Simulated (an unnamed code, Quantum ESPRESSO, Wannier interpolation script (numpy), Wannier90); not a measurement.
# Ge2Mo: Hall conductivities by two programs, part 2 of 2

The same cell of Ge2Mo goes through two programs. Which numbers are robust?

unnamed code, and Quantum ESPRESSO with Wannier90; PBEsol, plane waves, spinors with spin–orbit coupling; Wannier interpolation.

So far. Step 4 (Sums over the zone): On the meshes from coarse to fine the spin Hall component z:xy at 100 K reads -108, -112 and -112 (hbar/e) S/cm. The last step changes it by under 1 %, so at the Fermi energy the sum has settled for this model. Step 5 (Self-consistent run, Quantum ESPRESSO): The run, held to time reversal, converged; its Fermi energy lies at 17.95 eV on this program's zero.

## (9) Sums over the zone

Level of this step: Wannier interpolation of PBEsol plane-wave DFT on spinors with spin-orbit coupling, PseudoDojo norm-conserving fully relativistic potentials; rigid bands, intrinsic parts (Wannier interpolation script (numpy)).

The same sums are made on Wannier90's model.

A script takes Wannier90's subspace and gauge as they are, with no iterations of its own, and reads the exact spin matrices. Pairs of states closer than 0.02 eV are damped in the spin and orbital sums (the key broadening serves the optics alone). Meshes are rounded to multiples of the Wannier mesh, and the results are averaged over the point group, which imposes its zeros and equalities. 

berry.in

```
seed = w
model = wannier90
reduce_mesh = true
fermi_energy = 17.94542
temperature = 100
threads = 4
electrons = 14
meshes = 24 24 24  48 48 48  72 72 72
outer_window = 4.24 48.14
frozen_window = 4.24 20.95
broadening = 0.2
```

The run is started by

```sh
> python berry.py berry.in
```

Output:

```text
Wannier interpolation of Berry-phase quantities

 bands 70, functions 34, k-points 216 (6 6 6), neighbours 10
 states in the outer window: 58 to 68; frozen: 16 to 20
 subspace: Omega_I = 34.3316 A^2 [...]; least singular value of the projections 1.38e-01; [...]; share on the trial orbitals 0.9568
 total spread 59.6432 A^2
   n      centre (A)                     spread (A^2)
   1    0.0000    0.0000    5.4128     1.3189
   2    0.0000    0.0000    5.4128     1.3189
   3    0.0000    0.0000    5.2775     1.5069
   4    0.0000    0.0000    5.2775     1.5069
   5    0.0000    0.0000    5.5674     1.5391
   6    0.0000    0.0000    5.5674     1.5391
[...]
sums are averaged over 32 operations of the point group (16 with time reversal)
 Fermi level of the model for 14 electrons at 100 K: 17.9682 eV (+23 meV from the typed one)
 model ready after 10 s

 anomalous Hall conductivity at the Fermi level (S/cm)
   mesh            T = 0: yz          zx          xy    |  T: yz          zx          xy       seconds   points summed
   24   24   24          0.0         0.0         0.0  |         0.0         0.0         0.0       8.1     13824
   48   48   48          0.0         0.0         0.0  |         0.0         0.0         0.0       8.1     12744
   72   72   72          0.0         0.0         0.0  |         0.0         0.0         0.0      20.6     35208
 mesh 24 24 24: spin Hall z:xy x:yz y:zx    -109.7       1.1      -3.1; orbital    1812.9    2159.6    2559.0; Nernst   0.000   0.000   0.000
 mesh 48 48 48: spin Hall z:xy x:yz y:zx    -110.8       0.8      -3.0; orbital    1818.2    2159.5    2553.5; Nernst   0.000   0.000   0.000
 mesh 72 72 72: spin Hall z:xy x:yz y:zx    -112.3       0.8      -3.1; orbital    1819.9    2159.4    2551.7; Nernst   0.000   0.000   0.000
 largest part removed by the averaging on the shifted mesh 24 24 24 (noise of model and mesh): ahc 0, shc 0, ohc 4

 at the Fermi level, T = 100 K: states below 14.000, density of states 0.664 /eV a cell
[...]
plasma energies xx yy zz (eV):    2.327    2.327    2.957
[...]
spin Hall conductivity ((hbar/e) S/cm); rows current, columns field
   x         0.0        0.0        0.0
             0.0        0.0        0.8
             0.0        3.1        0.0
   y         0.0        0.0       -0.8
             0.0        0.0        0.0
            -3.1        0.0        0.0
   z         0.0     -112.3        0.0
           112.3        0.0        0.0
             0.0        0.0        0.0
 orbital (atom-centred) Hall conductivity ((hbar/e) S/cm); rows current, columns field
   x         0.0        0.0        0.0
             0.0        0.0     2159.4
             0.0    -2551.7        0.0
   y         0.0        0.0    -2159.4
             0.0        0.0        0.0
          2551.7        0.0        0.0
   z         0.0     1819.9        0.0
         -1819.9        0.0        0.0
             0.0        0.0        0.0
[...]
done after 47 s
```

Wall time 48 s (4 threads of Arm Neoverse V2, shared host); peak memory 0.82 GiB.

Counting electrons on the dense mesh moves the Fermi energy by +23 meV from the typed one; the mesh and smearing of the self-consistent run and the miss of the model all enter. All sums of the script use the moved value.

The model follows the run's bands within 1.5 eV of the Fermi energy to 5.4 meV r.m.s. and 20 meV at worst, inside the 50 and 400 meV that were set as limits.

On the meshes from coarse to fine the spin Hall component z:xy at 100 K reads -110, -111 and -112 (hbar/e) S/cm. The last step changes it by about 1 %, so at the Fermi energy the sum has settled for this model.

## (10) Side by side

Potentials: PAW in the unnamed code, norm-conserving in Quantum ESPRESSO. Cutoffs 420 and 925.2 eV, self-consistent meshes 9×9×9 and 9×9×9, smearing 0.05 and 0.05 eV.

| quantity | unnamed code | Quantum ESPRESSO |
| --- | --- | --- |
| spin Hall conductivity ((hbar/e) S/cm) | -112 | -112 |
| miss along the path near the Fermi energy, r.m.s. (eV) | 0.01120 | 0.0054 |

The runs together, line y:zx. Spin Hall conductivity, y:zx against shift of the Fermi energy, zero at the neutral filling; values in (hbar/e) S/cm:

```
shift of the Fermi energy (eV)  unnamed  Quantum ESPRESSO
                         -1.50    -463              -468
                         -1.25    -183              -177
                         -1.00    -189              -187
                         -0.75    -104              -103
                         -0.50   -38.5             -36.6
                         -0.25   -11.7             -10.5
                          0.00   -5.10             -3.10
                          0.25    10.2              15.4
                          0.50    34.3              47.9
                          0.75    17.7              14.3
                          1.00     169               174
                          1.25     165               159
                          1.50     417               397
```

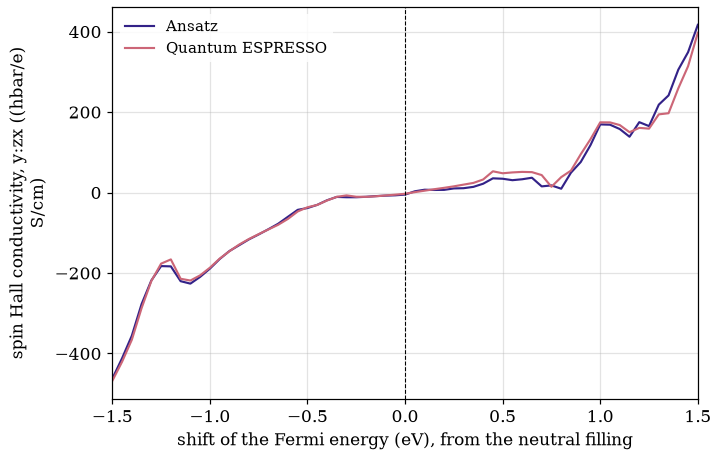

Spin Hall conductivity, y:zx, plotted against shift of the Fermi energy.

## (11) A check by hand

The volume an atom is 15.04 Å³, and its cube root, d = 2.47 Å, serves as a length scale. One conductance quantum over that length gives (e²/h)/d = 3.874×10⁻⁵ S / 2.47×10⁻⁸ cm = 1568 S/cm. The computed -112 (ħ/e) × S/cm is -0.07 of that. For a sample with a resistivity of 50 μΩ cm (σ = 2×10⁴ S/cm, a value assumed for the example) the spin Hall angle, θ = (2e/ħ) σ_s/σ, would be 2 × -112/20000 = -1.1 %; authors who leave out the factor 2 quote half of that.

## (12) What came out

```yaml
spin_hall_conductivity_dft: -112 (hbar/e) S/cm
spin_hall_conductivity_quantum_espresso: -112 (hbar/e) S/cm
```

**Reading.** The spin Hall conductivities, -112 and -112, differ by 0 % of the larger. Over the scan the two curves (y:zx) lie furthest apart at a shift of 1.40 eV (305 against 259), which is 9.9 % of the larger curve's peak. Both models are summed by one script on like meshes, so this tests the states and the Wannier functions, not the sum. The spin operators differ too: projected for the unnamed code, exact for Quantum ESPRESSO. The orbital Hall values in the logs, 1419 and 1820, rest on different operators (the key l_leaves_out is set in one alone) and can't be compared. Only the intrinsic part is computed; wherever there are carriers, scattering adds side-jump and skew parts of either sign. The cell comes from a database of computed structures and need not be a phase that has been made.

[Logs and program files are shortened in this print: banners, set-up blocks, solver, clock and traceback lines can be left out without a mark of their own.]

[Logs are printed without paths, hosts, clocks, repeated set-up lines and the standing remarks that a program may print on its own settings, such as how far it seeks lower states.]

[Hosts, paths, dates, database ids (printed as entryN), source tags and the programs' standing remarks are cut or masked in the printed files.]

[Where a cell is said to come from a database of computed structures, the database is the Materials Project.]

[Lattice constants of own cells that a recipe calls measured were typed without a cited source.]

[This study's Quantum ESPRESSO runs used version 7.5.]
